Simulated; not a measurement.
Single-point calculation, with input and output: Gd

The run: single-point calculation of Gd (2 atoms in the cell). Method and program: DFT, PBE, PAW with the program's default frozen-core files, scalar-relativistic, spin-polarised.

The structure derives from an entry of the Crystallography Open Database. It belongs to a series of runs on one base structure; here: parallel moments, PAW files. Figures and captions count atoms from 1; the log counts them from 0 in places.

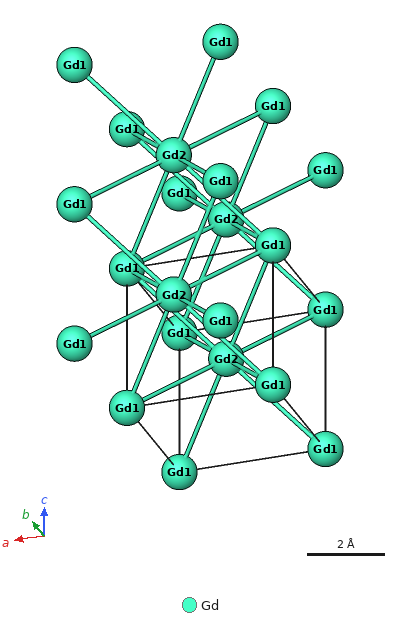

The structure (ball-and-stick view of the cell of the calculation, set on other vectors, repeated 1 × 2 × 2, seen at an oblique angle; atoms are numbered from 1 in the order of the input). Near neighbours in the crystal (not all of them lie inside the picture): Gd has 8 Gd at 3.51 Å.

Input file:
```yaml
crystal:
  lattice:
    - [0.0, 4.05, 0.0]
    - [0.0, 0.0, 4.05]
    - [4.05, 0.0, 0.0]
  atoms:
    - { symbol: Gd, position: [0.0, 0.0, 0.0], spin: 7.0 }
    - { symbol: Gd, position: [0.5, 0.5, 0.5], spin: 7.0 }
magnetization:
  spin_polarized: true
kpoints:
  mp_grid: { grid: [8, 8, 8] }
scf:
  occupations: { method: fermi_dirac, width: 0.03 }
hamiltonian:
  xc: pbe
  pseudopotentials: { kind: paw }
output:
  forces: true
  stress: true
  eigenvalues: true
  populations: true
```

Launch command:
```bash
dft run input.yaml --threads 1 --pin off --max-ram 3072MiB --backend cpu --events-out ev --progress --plain --runs-dir out
```

What the program printed:
```
Gd: projections on atomic orbitals take those of the free atom [Kr 4d10] 4f7 5s2 5p6 5d1 6s2, of charge +0.00 (hamiltonian.pseudopotentials.projection_atoms); the dataset's partial waves leave at most 2.5e-4 of an orbital's norm unspanned inside its sphere
Engine: dft, x86_64-unknown-linux-gnu
Pseudopotentials: kind: paw
Pseudopotential: Gd, paw, valence charge 18, recommended cutoff 420 eV (normal), Gd.paw
Functional definition: PBE
  parameter kappa = 0.804
  parameter beta = 0.06672455060314922
  exchange = pbe_x(kappa = kappa, mu = beta*pi^2/3)
  correlation = pbe_c(beta = beta)
Crystal: 2 atoms, lattice volume = 66.430 Å³
Basis set: ecut = 420 eV, 1309 PW (Γ), exchange–correlation on 60×60×60 points (8 copies of the dense FFT grid, shifted against one another)
Bands: 30, of which v1, the nominal top of the filled ones, is band 18 counted from 1 (17 counted from 0)
Symmetry: 96 space group operations
Space group: Im-3m (ITA 229), of the structure as read, at distance tolerance 4.1e-5 Å
Magnetic group: BNS 229.140 (UNI 1642), of the structure as read, at distance tolerance 4.1e-5 Å
k-points: 35 of 512
Non-local potential: Gd, projectors of the file, l = 0: 3, l = 1: 2, l = 2: 2, l = 3: 3
PAW form: soft (Blöchl's): semilocal exchange-correlation on the pseudo side does not see the compensation charge
PAW one-centre angular grid: Gd, 590 points (default); XC on 64 Gauss nodes
Initial density: superposition of atomic densities (chi_scale 0.1, normalization cell)
Starting moments: Σ|m| = 14 μB on 2 of 2 sites
Initial wavefunctions: pseudopotential atomic-orbital guess
Functional: x = pbe(κ = 0.804, μ = 0.2195149727645171), c = pbe(β = 0.06672455060314922)
iter 1 solved again at ethr=1.05e-3 eV; its pass at ethr=3.10e-3 eV (dr2=3.77e-1 eV) is discarded
SCF iter   1: F=—  HF=-18663.803123 eV  |F-HF|=—  |Δ(HF+E_count)|=         —  Δρ=2.82e-2 (↑8.03e-3 ↓2.82e-2)  dr2=3.76e-1  dr2_m=1.79e-1  M=14.341 μB ∫|m|=14.341 μB  β_m=0.30  ethr=1.05e-3  ⟨swp⟩=1.0  Hψ=9715  notcnv=0
Mixer restart at iter 1: flushing history
preconditioner: auto → Kerker (q_TF=auto, 2.463 Å⁻¹)  [metal: Δε(μ)=0.003 eV  Ē_g=11.101 eV  σ=0.030 eV  W_gap=0.03  n_scr=18 (ndim 8)  ℏωp=25.8 eV  f_vac=0.000  D(μ)=9.21/eV (n_scr^D=146)]
spin=Collinear: Kerker preconditioning applied to the charge; magnetization (m = ρ↑ − ρ↓) channel mixes plain (no charge-response kernel on spin).
SCF iter   2: F=—  HF=-18663.920258 eV  |F-HF|=—  |Δ(HF+E_count)|=   1.17e-1  Δρ=2.39e-2 (↑7.03e-3 ↓2.39e-2)  dr2=2.78e-1  dr2_m=1.31e-1  M=14.443 μB ∫|m|=14.443 μB  β_m=0.38  ethr=1.04e-3  ⟨swp⟩=1.6  Hψ=2541  notcnv=0  defer=1
SCF iter   3: F=—  HF=-18664.165897 eV  |F-HF|=—  |Δ(HF+E_count)|=   2.46e-1  Δρ=1.16e-2 (↑2.99e-3 ↓1.16e-2)  dr2=8.36e-2  dr2_m=2.64e-2  M=14.861 μB ∫|m|=14.861 μB  β_m=0.57  ethr=7.73e-4  ⟨swp⟩=3.0  Hψ=4633  notcnv=0  defer=8
SCF iter   4: F=—  HF=-18664.250988 eV  |F-HF|=—  |Δ(HF+E_count)|=   8.51e-2  Δρ=2.59e-3 (↑1.78e-3 ↓2.59e-3)  dr2=3.20e-3  dr2_m=1.60e-3  M=15.188 μB ∫|m|=15.188 μB  β_m=0.75  ethr=2.32e-4  ⟨swp⟩=3.1  Hψ=5077  notcnv=0  defer=13
SCF iter   5: F=—  HF=-18664.259595 eV  |F-HF|=—  |Δ(HF+E_count)|=   8.61e-3  Δρ=1.08e-3 (↑7.68e-4 ↓1.08e-3)  dr2=9.22e-4  dr2_m=3.27e-4  M=15.278 μB ∫|m|=15.278 μB  β_m=0.83  ethr=8.88e-6  ⟨swp⟩=2.4  Hψ=4432  notcnv=0  defer=23
SCF iter   6: F=—  HF=-18664.261201 eV  |F-HF|=—  |Δ(HF+E_count)|=   1.61e-3  Δρ=3.09e-4 (↑2.94e-4 ↓3.09e-4)  dr2=3.99e-5  dr2_m=4.38e-5  M=15.331 μB ∫|m|=15.331 μB  β_m=0.92  ethr=2.56e-6  ⟨swp⟩=2.1  Hψ=4039  notcnv=0  defer=23
SCF iter   7: F=—  HF=-18664.261506 eV  |F-HF|=—  |Δ(HF+E_count)|=   3.05e-4  Δρ=9.52e-5 (↑9.17e-5 ↓9.52e-5)  dr2=1.35e-5  dr2_m=2.63e-6  M=15.362 μB ∫|m|=15.362 μB  β_m=0.96  ethr=1.11e-7  ⟨swp⟩=2.4  Hψ=3924  notcnv=0  defer=23
SCF iter   8: F=—  HF=-18664.261515 eV  |F-HF|=—  |Δ(HF+E_count)|=   9.04e-6  Δρ=5.37e-5 (↑2.95e-5 ↓5.37e-5)  dr2=1.25e-6  dr2_m=7.85e-7  M=15.365 μB ∫|m|=15.365 μB  β_m=0.98  ethr=3.74e-8  ⟨swp⟩=2.1  Hψ=3359  notcnv=0  defer=23
SCF iter   9: F=—  HF=-18664.261519 eV  |F-HF|=—  |Δ(HF+E_count)|=   4.04e-6  Δρ=8.10e-6 (↑6.30e-6 ↓8.10e-6)  dr2=1.13e-7  dr2_m=3.16e-9  M=15.369 μB ∫|m|=15.369 μB  β_m=0.99  ethr=3.48e-9  ⟨swp⟩=2.3  Hψ=3446  notcnv=0  defer=23
SCF iter  10: F=—  HF=-18664.261519 eV  |F-HF|=—  |Δ(HF+E_count)|=   6.97e-8  Δρ=3.17e-6 (↑1.45e-6 ↓3.17e-6)  dr2=2.37e-9  dr2_m=2.89e-9  M=15.369 μB ∫|m|=15.369 μB  β_m=0.98  ethr=3.13e-10  ⟨swp⟩=2.0  Hψ=3391  notcnv=0  defer=23
SCF iter  11: F=-18664.261519 eV  HF=-18664.261519 eV  |F-HF|=9.90e-9  |Δ(HF+E_count)|=   1.67e-8  Δρ=4.77e-6 (↑1.06e-6 ↓4.77e-6)  dr2=1.06e-8  dr2_m=4.18e-9  M=15.369 μB ∫|m|=15.369 μB  ethr=6.58e-12  ⟨swp⟩=3.1  Hψ=6512  notcnv=0
SCF 1 converged in 11 iterations: F = -18664.261519 eV  dr2 = 1.06e-8
  greatest PAW one-centre occupation: 0.999 electrons in one spin orbital (limit 2), on the Gd atom at site 1 (counted from 0), in its partial waves of l = 0
```

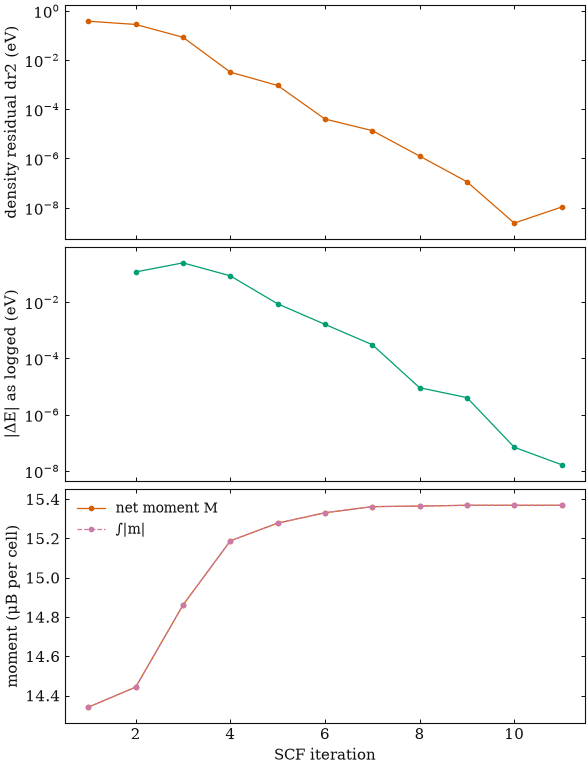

Convergence of the self-consistent field: density residual dr2, size of the energy change and magnetic moment against the SCF iteration. The residual comes down, with one marked jump up, by a factor of about 4, at step 11. The net moment goes from 14.3 to 15.4 μB per cell.

```
SCF converged after 11 iterations
Magnetization: 15.3693 μB (25.6846 up, 10.3154 down)
Absolute magnetization: 15.3693 μB (∫|ρ↑−ρ↓|, with the PAW one-centre terms)
Spin contamination: 0.0127 ħ² per cell (⟨S²⟩ above its minimum at these occupations)
Per-site moments (μB) at R_I (Å): [(7.374553416463217, 1.4468036901973778), (7.374553416463217, 1.4468036901973778)]
Free energy (F): -18664.261519 eV
Harris-Foulkes:  -18664.261519 eV  (|F-HF|=9.90e-9)
Internal energy: -18664.249255 eV  (E = F + TS)
E sigma→0 (E₀):  -18664.255387 eV
Entropy (-TS):   -0.012264 eV (-6.132 meV/atom)
Fermi energy:    12.198856 eV
--- Per-component energies (eV) ---
  E_band       = -66.727873
  E_kinetic    = 805.249308
  E_local      = -4244.316389  (includes V_loc(G=0)·N_el)
  E_nonlocal   = 578.375716
  E_hartree    = 1753.098399
  E_xc         = -465.811054
  E_vxc        = -504.933793  (∫ρ·V_xc dr)
  E_paw        = -12898.551516  (= ΣΔE_a)
  E_vpaw       = -207.307902  (= ΣTr[D̂ρ^β])
  E_aug_tail   = 0.000000  (compensation charges beyond the density's cutoff)
  E_ewald      = -4192.293719
  E_smearing   = -0.012264  (= −TS)
  E_closure    = -0.000000  (closes the sum)
  Σ components = -18664.261519   (vs F -18664.261519, Δ=0.00e0)
--- Forces (eV/Å), atoms counted from 1 ---
  atom   1  Gd     0.00000000    -0.00000000     0.00000000
  atom   2  Gd     0.00000000     0.00000000     0.00000000
  max |Σ_I F_I| component: 3.34e-29 eV/Å
--- Stress (GPa, compression-positive) ---
       -0.114871       0.000000       0.000000
        0.000000      -0.114871      -0.000000
        0.000000      -0.000000      -0.114871
  P = ⅓ Tr σ = -0.1149 GPa (-1.149 kbar)
--- Band table (eV; the first three rows and the last of 70) ---
  k-point 0 ↑: bands = ["-33.0807", "-32.9649", "-10.6317", "-10.6317", "-10.6317", "-10.1479", "-10.1479", "-10.1479", "7.1349", "7.3322", "7.3597", "7.3597", "7.3597", "7.4153", "7.4153", "7.4153", "7.4885", "7.4885", "7.4885", "7.5017", "7.5017", "7.5017", "7.5180", "10.2750", "10.2750", "13.4634", "13.4634", "13.4634", "15.6946", "15.6946"]
  k-point 1 ↑: bands = ["-33.0757", "-32.9687", "-10.6316", "-10.6126", "-10.6126", "-10.1864", "-10.1655", "-10.1655", "7.3370", "7.3567", "7.3614", "7.3663", "7.3663", "7.4110", "7.4180", "7.4180", "7.4820", "7.4863", "7.4863", "7.4893", "7.4984", "7.4984", "7.5080", "10.4118", "10.4258", "13.4246", "13.4246", "13.5806", "15.2937", "15.8351"]
  k-point 2 ↑: bands = ["-33.0617", "-32.9798", "-10.6238", "-10.5585", "-10.5585", "-10.2860", "-10.2161", "-10.2161", "7.3516", "7.3671", "7.3844", "7.3844", "7.4044", "7.4250", "7.4250", "7.4594", "7.4614", "7.4801", "7.4801", "7.4811", "7.4886", "7.4886", "7.9882", "10.7116", "10.8116", "13.3727", "13.3727", "13.9243", "14.3653", "15.1804"]
  k-point 34 ↓: bands = ["-29.8049", "-29.8049", "-8.1063", "-8.1063", "-8.1063", "-8.1063", "-8.1063", "-8.1063", "12.6132", "12.6132", "12.6132", "12.6132", "12.6132", "12.6132", "12.6245", "12.6245", "12.7327", "12.7327", "12.7327", "12.7327", "12.7327", "12.7327", "13.0143", "13.0143", "13.0143", "13.0143", "13.0143", "13.0143", "17.7888", "17.7888"]
--- Löwdin populations: 2 sites ---
  site symbol       q [e]    m [muB]
     0     Gd     17.9670     7.6739
     1     Gd     17.9670     7.6739
  spilling = 0.001832 (of n_electrons = 36.000000)
```

File populations.tsv:
```
# site	symbol	l	j	q_up	q_dn
# orbitals = lowdin
# n_electrons = 36.000000
# spilling = 0.001832
# projection_atom_Gd: [Kr 4d10] 4f7 5s2 5p6 5d1 6s2
0	Gd	0_5S	-	0.980840	0.982552
0	Gd	0_6S	-	0.390848	0.371847
0	Gd	1_5P	-	2.985248	2.965184
0	Gd	2_5D	-	1.469047	0.741727
0	Gd	3_4F	-	6.994504	0.085235
1	Gd	0_5S	-	0.980840	0.982552
1	Gd	0_6S	-	0.390848	0.371847
1	Gd	1_5P	-	2.985248	2.965184
1	Gd	2_5D	-	1.469047	0.741727
1	Gd	3_4F	-	6.994504	0.085235
```

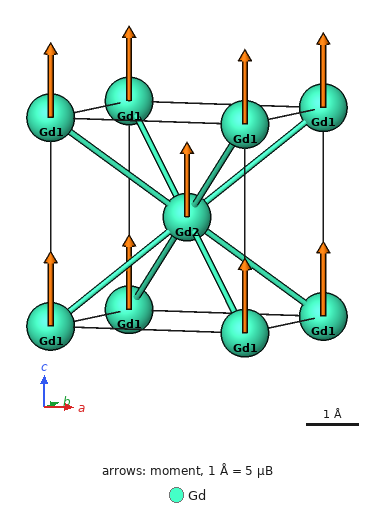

Magnetic moments of the sites as orange arrows (ball-and-stick view of the cell of the calculation, set on other vectors, seen at an oblique angle; atoms are numbered from 1 in the order of the input); small moments hardly show. The run is collinear, so the axis drawn is arbitrary. Site moments: Gd1, Gd2 (7.37 μB). They are counted near the atoms and needn't add up to the moment of the cell.

Results in brief:

- outcome: converged
- space group (tolerance 0.01 Å): Im-3m (229)
- electrons treated: 36
- free energy: −18664.2615 eV
- Fermi energy: 12.199 eV
- net moment of the cell: 15.37 μB
- integrated absolute moment: 15.37 μB
- pressure: −0.11 GPa
- largest force (length of the vector): under 0.001 eV/Å
- hardware: 1 thread of Intel Xeon @ 2.90GHz (Ice Lake), 64 GiB of memory available, shared host
- wall time: 15 s
- peak memory: 0.49 GiB

Remarks:

The electronic state found may not be the lowest one. The program warns: another magnetic order may lie lower.
